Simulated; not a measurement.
# The vacancy V_C in C (Fd-3m) at charge +2, part 2 of 2

Aim: the structure, spin and electronic states of V_C in C (Fd-3m) with charge +2. The model is a cell of 128 host atoms with 1 C taken out.

Plane-wave PAW DFT, PBEsol; relaxation and single points of a defect supercell at fixed charge in a uniform background.

So far: Set-up; Relaxing the atoms, PBEsol.

## Step 3: Single point on the relaxed structure

Level of this step: plane-wave PAW DFT, PBEsol; single point of a charged defect supercell on the structure relaxed with PBEsol; PAW set soft_1.

The relaxed structure is kept and the sampling changed to a 2×2×2 shifted mesh. This run also reports how far each state near the gap is spread.

The sampling is now a 2×2×2 shifted mesh.

qp2.point/input.yaml

```yaml
crystal:
  checkpoint: "../qp2.relax.run"
  host: checkpoint
total_charge: 2
basis:
  ecutwfc: 420
  xc_grid: 2
hamiltonian:
  xc: pbesol
  pseudopotentials: { kind: paw, paw: { folder: soft_1 }, xc_functional: pbe }
kpoints:
  mp_grid: { grid: [2, 2, 2], shift: [0.5, 0.5, 0.5] }
scf:
  occupations: { method: fermi_dirac, width: 0.01 }
  max_iter: 100
output:
  forces: true
  eigenvalues: true
  charged_corrections:
    epsilon: 5.87
    static_epsilon: 5.87
    defect_position: [0.5, 0.5, 0.5]
  eigenstates: { localisation: true }
  populations: true
checkpoint:
  read: "../qp2.relax.run"
  write: "../qp2.point.run"
  compress: false
  write_wavefunctions: false
  write_every: 100000
```

Started as:

```sh
> dft run input.yaml --threads 8 --pin off --max-ram 15073MiB --backend cpu --events-out ev --progress --plain --runs-dir out
```

Numbers of over 12 decimals in the logs are rounded to 6 here.

The program printed:

```text
[...]
Warning: at least one further symmetry operation maps every atom of the structure, as the run holds it, onto an atom to within 2.48e-5 (fractional), and is not used: no operation is sought that the atoms, as the run holds them, miss by more than 2.00e-5, [...]
crystal.checkpoint: the structure is that of <dir>, a `relax` run, at its step 6: its result, under pbesol at a charge of 2 e; 127 atoms read, 0 with a starting moment; crystal.structure_sha256 for this input is
[...]
Crystal: 127 atoms, lattice volume = 718.100 Å³
Basis set: ecut = 420 eV, 14163 PW (Γ), exchange–correlation on 144×144×144 points (8 copies of the dense FFT grid, shifted against one another)
Bands: 380, of which v1, the nominal top of the filled ones, is band 253 counted from 1 (252 counted from 0)
Symmetry: 1 space group operations
[...]
k-points: 4 of 8 (time reversal used)
[...]
iter 1 solved again at ethr=1.55e-5 eV; its pass at ethr=3.10e-3 eV (dr2=7.84e-2 eV) is discarded
[...]
SCF iter   6: F=-31348.605739 eV  HF=-31348.605739 eV  |F-HF|=3.03e-9  |Δ(HF+E_count)|=  4.29e-10  Δρ=8.47e-7  dr2=6.15e-9  ethr=1.98e-11  ⟨swp⟩=13.2  Hψ=7527  notcnv=0
SCF 1 converged in 6 iterations: F = -31348.605739 eV  dr2 = 6.15e-9
[...]
SCF converged after 6 iterations
Free energy (F): -31348.605739 eV
[...]
Internal energy: -31348.605739 eV  (E = F + TS)
E sigma→0 (E₀):  -31348.605739 eV
Fermi energy:    13.385531 eV
[...]
--- Forces (eV/Å), atoms counted from 1 ---
  atom   1  C      0.02461583     0.02408531     0.02447873
  atom   2  C     -0.02445194    -0.02098541    -0.02069963
  [... 50 atoms left out ...]
  atom  53  C     -0.06080725     0.02538197     0.02641658
  atom  54  C     -0.08170694     0.04077824     0.04258171
  atom  55  C      0.04400195    -0.02142649    -0.03466755
  [... 5 atoms left out ...]
  atom  61  C      0.04174791    -0.03091605    -0.01894302
  [... 15 atoms left out ...]
  atom  77  C      0.03137395    -0.06195759     0.02661216
  atom  78  C      0.03763962    -0.07635568     0.04274527
  [... 4 atoms left out ...]
  atom  83  C      0.03178519     0.02751062    -0.06330573
  atom  84  C      0.03898835     0.04262191    -0.08042305
  atom  85  C     -0.16063917    -0.15815443    -0.15694710
  [... 4 atoms left out ...]
  atom  90  C     -0.01715117    -0.03298635     0.04027324
  [... 37 atoms left out ...]
  max |Σ_I F_I| component: 1.27e-5 eV/Å
--- Charged-cell corrections in eV (Makov–Payne, q = +2.000 e, ε = 5.870) ---
[...]
E_corr1          = +1.582420  (monopole, q²α_M/2εL)
[...]
--- Band table (eV) ---
[...]
[... further k-points left out ...]
--- Löwdin populations: 127 sites ---
  site symbol       q [e]
     0      C      3.9771
     1      C      3.9742
  [... 50 atoms left out ...]
    52      C      3.9683
    53      C      3.9236
    54      C      3.9684
  [... 5 atoms left out ...]
    60      C      3.9684
  [... 15 atoms left out ...]
    76      C      3.9683
    77      C      3.9237
  [... 4 atoms left out ...]
    82      C      3.9683
    83      C      3.9236
    84      C      3.9225
  [... 4 atoms left out ...]
    89      C      3.9684
  [... 37 atoms left out ...]
  spilling = 0.003379 (of n_electrons = 506.000000)
```

The job ended after 100 s (8 threads of Arm Neoverse N1, shared host; peak memory 5.2 GiB).

Under PBEsol at a 2×2×2 shifted mesh the largest force component on this structure is 0.16 eV/Å, so it isn't at rest in these settings.

States next to the filling edge at the first k-point, on the run's own zero (eigenstates.tsv). The participation number counts the atoms that a state is spread over, of 127; bands count from 0.

| spin | band | energy (eV) | occupation | participation | largest share on | share |
| --- | --- | --- | --- | --- | --- | --- |
| both | 247 | 11.807 | 2.00 | 100.9 | C18 | 0.02 |
| both | 248 | 12.020 | 2.00 | 111.1 | C10 | 0.02 |
| both | 249 | 12.021 | 2.00 | 111.1 | C34 | 0.02 |
| both | 250 | 12.486 | 2.00 | 101.5 | C85 | 0.02 |
| both | 251 | 12.931 | 2.00 | 99.1 | C78 | 0.03 |
| both | 252 | 12.932 | 2.00 | 99.1 | C54 | 0.03 |
| both | 253 | 14.167 | 0.00 | 5.8 | C85 | 0.40 |
| both | 254 | 14.441 | 0.00 | 7.6 | C78 | 0.29 |
| both | 255 | 14.442 | 0.00 | 7.6 | C54 | 0.32 |
| both | 256 | 17.932 | 0.00 | 114.3 | C127 | 0.02 |
| both | 257 | 17.981 | 0.00 | 121.3 | C126 | 0.01 |

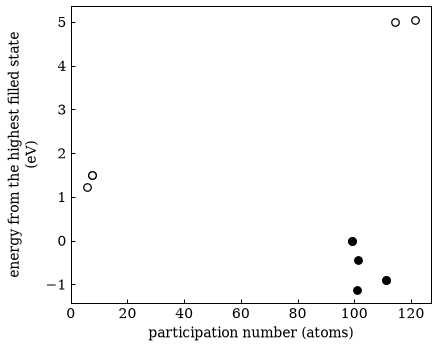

States next to the filling edge at the first k-point: energy against spread. Filled marks are occupied, open marks empty.

Under PBEsol at the first k-point of a 2×2×2 shifted mesh, the highest filled state is spread over 99 of 127 atoms, and the lowest empty one, 1.23 eV above it, is spread over 6 of 127 atoms.

Löwdin populations of the atoms near the centre, and their excess over far atoms of the same element, which can also hold differences between inequivalent host sites (the log counts sites from 0):

```
atom  distance from the centre (Å)  electrons  excess
 C54                          1.69      3.924  -0.051
 C84                          1.69      3.924  -0.051
 C78                          1.69      3.924  -0.051
 C85                          1.70      3.923  -0.052
 C53                          2.49      3.968  -0.007
 C83                          2.49      3.968  -0.007
 C61                          2.49      3.968  -0.006
 C77                          2.49      3.968  -0.007
```

From the caveats of place-levels on the PBEsol run of this state at a 2×2×2 shifted mesh, each cut to its opening words:

- charge +2: it parts from the run at its places by a charge that spreads by about 1.4 Å along one vector (1.4 Å or more is wide), by its potential at epsilon 5.87, taken [...]
- charge +2: a band-filling correction moves a carrier to the host's band edge, which changes its energy by -0.338 eV

## Step 4: What came out

```json
{
  "charge": "+2",
  "total moment": "none, the run has no spin polarisation",
  "energy gained in the first finished relaxation of this state as set up": "7.85 eV, from the randomly displaced start",
  "largest displacement from the ideal sites": "0.16 Å",
  "atoms nearest to the centre": "C 1.69, C 1.69, C 1.69, C 1.70, C 2.49, C 2.49, C 2.49, C 2.49, C 2.49, C 2.49, C 2.49, C 2.49, C 2.49, C 2.49 Å",
  "highest filled state at the first k-point": "spread over 99 of 127 atoms",
  "lowest empty state at the first k-point": "1.23 eV above it, spread over 6 of 127 atoms"
}
```

In words: At charge +2 the cell relaxes by 7.85 eV from its start (a figure that depends in part on that start) in its first finished relaxation; after the last one (PBEsol) atoms stand up to 0.16 Å from the ideal sites; at the first k-point the highest filled state is spread over 99 of 127 atoms and the lowest empty one lies 1.23 eV above it. place-levels (PBEsol) holds charge +2 at 0 μB (lowest) and 2 μB (0.94 eV over the lowest), and puts (+2/+1) at 0.00 eV (with band filling) above the valence top, with a gap of 4.02 eV. The energy fell by 7.853 eV from the randomly displaced start; against the sites as typed, C85 ends farthest off, by 0.16 Å, once the mean shift is taken out. Against a neutral run at the same places, place-levels reads the difference in charge as wide (1.45 Å where it is widest against the cell, wide from 1.42 Å); the carrier so read can be that of either run. Under PBEsol at a 2×2×2 shifted mesh, the place-levels run that reads this state adds a band-filling term of -0.34 eV, which it does where it finds carriers beyond a band edge of the host. Keep in mind: PBEsol makes the gap too small and tends to spread out bound carriers; force components of up to 0.16 eV/Å remain in a run at the final settings.

[Logs are printed without paths, hosts, clocks, repeated set-up lines and the standing remarks that a program may print on its own settings, such as how far it seeks lower states.]

[Hosts, paths, dates, database ids (printed as entryN), source tags and the programs' standing remarks are cut or masked in the printed files.]

[A defect's name tells the site on which it was built; relaxed atoms can leave that site.]

[For some hosts the program warned that the k-mesh of the response run may be too coarse for force constants and the static dielectric constant; such warnings are not shown here.]
